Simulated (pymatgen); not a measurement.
# Powder pattern of BaWO₄

BaWO₄ is tetragonal, space group I4₁/a (No. 88). What is shown is a simulation from the crystal structure: neutrons of 2.41 Å, from 5° to 105°, kinematic theory, the atoms at rest. Lines under 0.5 % of the strongest are left out.

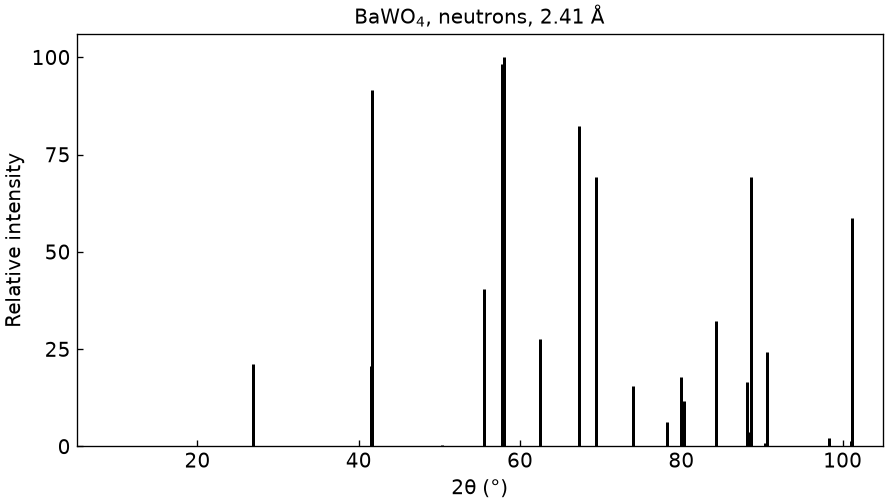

**Which spacing of lattice planes gives the strongest line?** d = λ / (2 sin θ) = 2.4100 / (2 × sin 29.000°) = 2.486 Å; the planes are (121).

**Where would the line at 41.62° stand with neutrons of 1.54 Å?** The spacing stays at 3.392 Å, so sin θ = 1.54 / (2 × 3.392) = 0.2270 and 2θ = 26.2°.

**(220) stands at 73.95° and (008) at 98.36°. What are a and c of this tetragonal cell?** (220) gives a = d√(h² + k²) = 2.003 × 2.828 = 5.66 Å; (008) gives c = 8d = 8 × 1.592 = 12.74 Å.

Measured cost: 1.2 s on 1 thread of Arm Neoverse V2, shared host (pymatgen, neutron powder pattern, BaWO4).
